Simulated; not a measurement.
# AlN (singlet): trial inputs and their diagnosis

1 input is run for AlN (singlet) as typed; the log has to tell whether the result can be used and what must change.

Program: an electronic-structure code, Gaussian basis. Level of theory: the settings change from run to run. These are calculated values, not measurements.

15 further runs of the same task are left out: 5 that didn't finish, 10 set aside as unsound or not needed.

## Step 1: The system

The geometry is a PBE0/def2-TZVPD stationary point (not a proven minimum) of the parent state, kept for this charge and spin.

2 atoms, charge 0, spin multiplicity 1.

Atoms are counted from 1 here; the program's logs count them from 0.

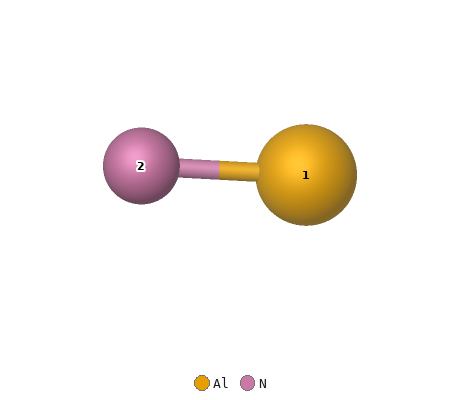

The structure; aluminium amber, nitrogen pink; atoms are numbered from 1 in the order of the file.

## Step 2: Attempt 1

File in.yaml:

```yaml
crystal:
  periodic: [false, false, false]
  atoms:
    - {symbol: Al, position_ang: [0.000000, 0.000000, 0.000000]}
    - {symbol: N, position_ang: [0.000000, 0.000000, 1.772000]}
basis:
  gaussian: {orbitals: aug-cc-pVDZ}
magnetization: {spin_polarized: false}
correlation: {method: mp2, frozen_orbitals: {Al: 20}}
accuracy: high
```

Started as:

```sh
dft run in.yaml --threads 1 --pin off --events-out ev --progress --plain --max-ram 2393MiB
```

Output:

```text
Functional definition: HF
  name "HF"
  cite "Fock, Z. Phys. 61, 126 (1930) doi:10.1007/BF01340294"
  parent pbe
  exchange = exact_x
  correlation = 0
Error: "frozen_orbitals" has no count for N
```

Wall time 0.06 s (1 thread of Arm Neoverse N1, shared host).

What is wrong: The run was refused. The frozen-orbital counts are incomplete or too large. Cure: leave frozen_orbitals out, or give each element a count that its core has.

## Step 3: Summary

```csv
attempt,level,ended,cause,time
1,MP2 on RHF/aug-cc-pVDZ,refused,the frozen-orbital counts are incomplete or too large,0.06 s
```

1 refused.
